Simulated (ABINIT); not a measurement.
# Quasiparticle gap of HCl (Imm2) in ABINIT, part 3 of 3

Wanted: ground state, empty states, screening and self-energy for HCl (Imm2).

ABINIT 10.8.3; LDA and many-body steps on it, plane waves. Known limits of the many-body steps: not at the basis limit; coarse k mesh.

So far. Step 3 (Bands along the symmetry lines): The gap is 4.804 eV, as in the run before at this level. Step 4 (Empty states on the mesh, 4×4×4 mesh, 48 bands): On this mesh the gap is 4.804 eV.

### 5. Screening, 4×4×4 mesh, 44 bands, screening to 108.8 eV

The RPA dielectric matrix is built and inverted for each q.

This step: RPA screening on LDA, plane waves, norm-conserving pseudopotentials.

Input file run.abi:

```
acell 3*1.0 Angstrom
rprim 
  -2.125369000000 2.874181000000 2.171904000000
  2.125369000000 -2.874181000000 2.171904000000
  2.125369000000 2.874181000000 -2.171904000000
ntypat 2
znucl 1 17
natom 2
typat 1 2
xred 
  0.686524000000 0.686524000000 0.000000000000
  0.981476000000 0.981476000000 0.000000000000
pp_dirpath "pseudos"
pseudos "H.upf, Cl.upf"
ecut 31
ngkpt 4 4 4
nshiftk 1
shiftk 0 0 0
kptopt 1
chksymbreak 0
istwfk *1
occopt 1
irdwfk 1
optdriver 3
nband 44
ecuteps 4
inclvkb 2
awtr 1
symchi 1
indata_prefix "in"
outdata_prefix "out"
tmpdata_prefix "tmp"
```

Started as:

```bash
$ OMP_NUM_THREADS=1 mpirun -n 8 abinit run.abi > log
```

Numbers of over 12 decimals in the logs are rounded to 6 here.

Output:

```text
.Version 10.8.3 of ABINIT. v10.8.2 released Aug 2026.

 Symmetries : space group Im m 2 (# 44); Bravais oI (body-center ortho.)
[... echo of the input left out ...]
== DATASET  1 ==================================================================
-   mpi_nproc: 8, omp_nthreads: 1 (-1 if OMP is not activated)

--- !DatasetInfo
iteration_state: {dtset: 1, }
dimensions: {natom: 2, nkpt: 18, mband: 44, nsppol: 1, nspinor: 1, nspden: 1, mpw: 2970, }
cutoff_energies: {ecut:  31.0, pawecutdg:  -1.0, }
electrons: {nelect:   8.00000000E+00, charge:   0.00000000E+00, occopt:   1.00000000E+00, tsmear:   1.00000000E-02, }

 SCREENING: Calculation of the susceptibility and dielectric matrices

 Based on a program developped by R.W. Godby, V. Olevano, G. Onida, and L. Reining.
 Incorporated in ABINIT by V. Olevano, G.-M. Rignanese, and M. Torrent.
.Using double precision arithmetic ; gwpc =  8

[... cell and pseudopotentials left out ...]
--------------------------------------------------------------------------------

 ==== K-mesh for the wavefunctions ====
 Number of points in the irreducible wedge :    18
[... list of points left out ...]
 Together with  4 symmetry operations and time-reversal symmetry
 yields    64 points in the full Brillouin Zone.

 ==== Q-mesh for the screening function ====
 Number of points in the irreducible wedge :    18
[... list of points left out ...]
 Together with  4 symmetry operations and time-reversal symmetry
 yields    64 points in the full Brillouin Zone.

 setmesh: FFT mesh size selected  =    45x   45x   45
          total number of points  =        91125

 vcoul_init : cutoff-mode = AUXILIARY_FUNCTION
 q-points for optical limit:   1
     1)      0.000010    0.000020    0.000030

- screening: taking advantage of time-reversal symmetry
- Maximum band index for partially occupied states nbvw = 4
- Remaining bands to be divided among processors   nbcw = 40
- Number of bands treated by each node ~5

 Number of electrons calculated from density =    8.0000; Expected =    8.0000
 average of density, n =  0.022338
 r_s =    2.2027
 omega_plasma =   14.4171 [eV]

 calculating chi0 at frequencies [eV] :
  1    0.000000E+00    0.000000E+00
  2    0.000000E+00    1.441709E+01

--------------------------------------------------------------------------------
  q-point number  1        q = ( 0.000000, 0.000000, 0.000000) [r.l.u.]
--------------------------------------------------------------------------------
[... chi0 elements left out ...]
 For q-point:  0.000010 0.000020 0.000030
  dielectric constant =   1.7847
  dielectric constant without local fields =   2.1154

  Average fulfillment of the sum rule on Im[epsilon] for q-point    1 :     61.80  [%]
[... wings left out ...]
  q-point number  2        q = ( 0.250000, 0.000000, 0.000000) [r.l.u.]
--------------------------------------------------------------------------------
[... chi0 elements left out ...]
  Average fulfillment of the sum rule on Im[epsilon] for q-point    2 :     76.62  [%]

 [... 16 further q-points ...]
```

The job ended after 2 min (8 MPI ranks of Arm Neoverse N1, shared host; peak memory 2.6 GiB).

Numbers from this step:

* ε∞ with local fields, on this mesh, along the program's q direction: 1.785
* the same without local fields: 2.115
* plasma frequency: 14.42 eV
* plane waves in the screening matrix: 137

Local fields lower ε∞ by 16 %. On a Γ-centred mesh this coarse the value itself is usually too large, while a short band sum pulls it down.

### 6. Self-energy, 4×4×4 mesh, 44 bands, screening to 108.8 eV

The self-energy is evaluated for the states that the input lists, and the levels follow from it, in one-shot runs by the linearised quasiparticle equation.

This step: G0W0 on LDA, plane waves, norm-conserving pseudopotentials.

run.abi: that of step 5 with these lines changed.

```diff
@@ -23,8 +23,15 @@
 irdwfk 1
-optdriver 3
+optdriver 4
 nband 44
+gwcalctyp 0
+ecutsigx 31
+symsigma 1
+nkptgw 1
+kptgw 
+  0.0000000000 0.0000000000 0.0000000000
+bdgw 
+  3 6
 ecuteps 4
-inclvkb 2
-awtr 1
-symchi 1
+irdscr 1
+ppmodel 1
 indata_prefix "in"
```

Output:

```text
.Version 10.8.3 of ABINIT. v10.8.2 released Aug 2026.

 Symmetries : space group Im m 2 (# 44); Bravais oI (body-center ortho.)
[... echo of the input left out ...]
== DATASET  1 ==================================================================
-   mpi_nproc: 8, omp_nthreads: 1 (-1 if OMP is not activated)

--- !DatasetInfo
iteration_state: {dtset: 1, }
dimensions: {natom: 2, nkpt: 18, mband: 44, nsppol: 1, nspinor: 1, nspden: 1, mpw: 2970, }
cutoff_energies: {ecut:  31.0, pawecutdg:  -1.0, }
electrons: {nelect:   8.00000000E+00, charge:   0.00000000E+00, occopt:   1.00000000E+00, tsmear:   1.00000000E-02, }

 SIGMA: Calculation of the GW corrections

 Based on a program developped by R.W. Godby, V. Olevano, G. Onida, and L. Reining.
 Incorporated in ABINIT by V. Olevano, G.-M. Rignanese, and M. Torrent.
.Using double precision arithmetic ; gwpc =  8

[... cell and pseudopotentials left out ...]
--------------------------------------------------------------------------------

 ==== K-mesh for the wavefunctions ====
 Number of points in the irreducible wedge :    18
[... list of points left out ...]
 Together with  4 symmetry operations and time-reversal symmetry
 yields    64 points in the full Brillouin Zone.

 ==== Q-mesh for screening function ====
 Number of points in the irreducible wedge :    18
[... list of points left out ...]
 Together with  4 symmetry operations and time-reversal symmetry
 yields    64 points in the full Brillouin Zone.

 vcoul_init : cutoff-mode = AUXILIARY_FUNCTION
 q-points for optical limit:   1
     1)      0.000010    0.000020    0.000030
 setmesh: FFT mesh size selected  =    45x   45x   45
          total number of points  =        91125

 Number of electrons calculated from density =    8.0000; Expected =    8.0000
 average of density, n =  0.022338
 r_s =    2.2027
 omega_plasma =   14.4171 [eV]

 === KS Band Gaps ===
  >>>> For spin  1
   Minimum direct gap =   4.8039 [eV], located at k-point      :   0.0000  0.0000  0.0000
   Fundamental gap    =   4.8039 [eV], Top of valence bands at :   0.0000  0.0000  0.0000
                                       Bottom of conduction at :   0.0000  0.0000  0.0000
 SIGMA fundamental parameters:
 PLASMON POLE MODEL  1
 number of plane-waves for SigmaX                 2929
 number of plane-waves for SigmaC and W            137
 number of plane-waves for wavefunctions          2929
 number of bands                                    44
 number of independent spin polarizations            1
 number of spinorial components                      1
 number of k-points in IBZ                          18
 number of q-points in IBZ                          18
 number of symmetry operations                       4
 number of k-points in BZ                           64
 number of q-points in BZ                           64
 number of frequencies for dSigma/dE                 9
 frequency step for dSigma/dE [eV]                0.25
 number of omega for Sigma on real axis              0
 max omega for Sigma on real axis  [eV]           0.00
 zcut for avoiding poles [eV]                     0.10

 EPSILON^-1 parameters (SCR file):
 dimension of the eps^-1 matrix on file            137
 dimension of the eps^-1 matrix used               137
 number of plane-waves for wavefunctions          2929
 number of bands                                    44
 number of q-points in IBZ                          18
 number of frequencies                               2
 number of real frequencies                          1
 number of imag frequencies                          1

 matrix elements of self-energy operator (all in [eV])

 Perturbative Calculation

--- !SelfEnergy_ee
iteration_state: {dtset: 1, }
kpoint     : [   0.000,    0.000,    0.000, ]
spin       : 1
KS_gap     :    4.804
QP_gap     :    9.040
Delta_QP_KS:    4.236
data: !SigmaeeData |
     Band     E0 <VxcDFT>   SigX SigC(E0)      Z dSigC/dE  Sig(E)    E-E0       E
        3  -4.126 -14.190 -19.043   1.880   0.826  -0.211 -16.645  -2.455  -6.581
        4  -4.116 -14.184 -19.052   1.873   0.826  -0.211 -16.657  -2.473  -6.590
        5   0.687  -7.481  -3.244  -2.231   0.879  -0.138  -5.718   1.763   2.450
        6   4.450  -9.304  -4.337  -2.269   0.867  -0.154  -6.965   2.339   6.789

== END DATASET(S) ==============================================================
================================================================================

 -outvars: echo values of variables after computation  --------
           etotal      0.0000000000E+00
            nband          44
             nkpt          18
          spgroup          44
 [... the other variables as echoed above ...]

 Calculation completed.
```

It took 6.7 s on 8 MPI ranks; peak memory 2 GiB; 52 s of CPU time.

This step gave:

* G0W0 gap on the points computed: 9.031 eV
* starting gap on the mesh: 4.804 eV
* k of the valence top: 0, 0, 0
* k of the conduction bottom: 0, 0, 0
* Z at the valence top: 0.826
* Z at the conduction bottom: 0.879
* least direct G0W0 gap on the computed points: 9.031 eV

The gap on the mesh goes from 4.80 eV to 9.03 eV, a correction of +4.23 eV.

Limits: finite bands, cutoff and mesh; coarse k mesh. v1 is the top filled band, c1 the lowest empty one. The levels before and after the correction (eV, zero at the valence-band top of each column):

```csv
,conduction bottom,valence top
Kohn-Sham,4.80,0.00
G0W0,9.03,0.00
```

```csv
,level,energy (eV)
Kohn-Sham,Γ v2,-0.009
Kohn-Sham,Γ v1,0.000
Kohn-Sham,Γ c1,4.804
Kohn-Sham,Γ c2,8.566
G0W0,Γ v2,0.000
G0W0,Γ v1,-0.009
G0W0,Γ c1,9.031
G0W0,Γ c2,13.370
```

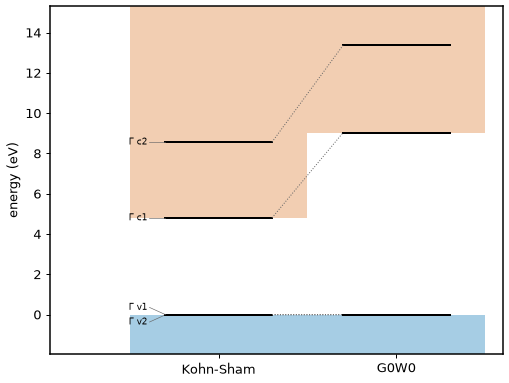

Levels before and after the correction. Shaded: valence and conduction bands.

### 7. Where the time went

Times are wall times on 8 MPI ranks of Arm Neoverse N1, shared host, good to a factor of about two.

```csv
step,time,share,memory (GiB)
ground state,12 s,7 %,0.56
bands along the symmetry lines,12 s,7 %,0.51
empty states on the mesh,20 s,12 %,0.5
screening,2 min,70 %,2.6
self-energy,6.7 s,4 %,2.0
```

### 8. Results

```json
{
  "LDA gap": "4.80 eV, direct",
  "G0W0 gap on the mesh": "9.03 eV",
  "GW settings": "4×4×4 mesh, 44 bands, screening to 108.8 eV, Godby-Needs plasmon pole",
  "known limits": "not at the basis limit; coarse k mesh"
}
```

In words: G0W0 moves the gap on the mesh from 4.80 eV to 9.03 eV (+4.23 eV), with Z of 0.83 and 0.88 at the edges. Local fields lower the RPA ε∞ on this mesh from 2.12 to 1.78; a Γ-centred mesh this coarse tends to raise both, most where the direct gap is narrow, while a short band sum lowers them. Only 1 of the mesh's irreducible points was corrected, so a valley elsewhere could overtake. The dearest step here is «screening». Bands and cutoff are finite, so the gap is not at the basis limit. The miss can reach some tenths of an eV and take either sign; the mesh is an error of its own. In the G0W0 run levels were corrected at 1 k point alone, so a gap called «on the mesh» is the least over those, and an edge elsewhere would be missed. The 4×4×4 mesh is coarse for this cell, which bears on the long-range parts of exchange and screening.

[Paths, hosts, dates, memory and timing lines, banners, echoed tables and standing remarks are left out of the program output.]

[Logs are printed without paths, hosts, clocks, repeated set-up lines and the standing remarks that a program may print on its own settings, such as how far it seeks lower states.]

[Runs of the session that timed out or met a known fault of the program may be left out.]

[Hosts, paths, dates, database ids (printed as entryN), source tags and the programs' standing remarks are cut or masked in the printed files.]

[G0W0 gaps are taken among the corrected bands and points alone; a level outside them can change the order at an edge.]

[Where the unnamed code stands beside ABINIT at settings called matched, ABINIT's density can come from a denser mesh and the files from another edition; pairs whose starting gaps differed by over 0.03 eV were left out, so agreement reads better than it is.]
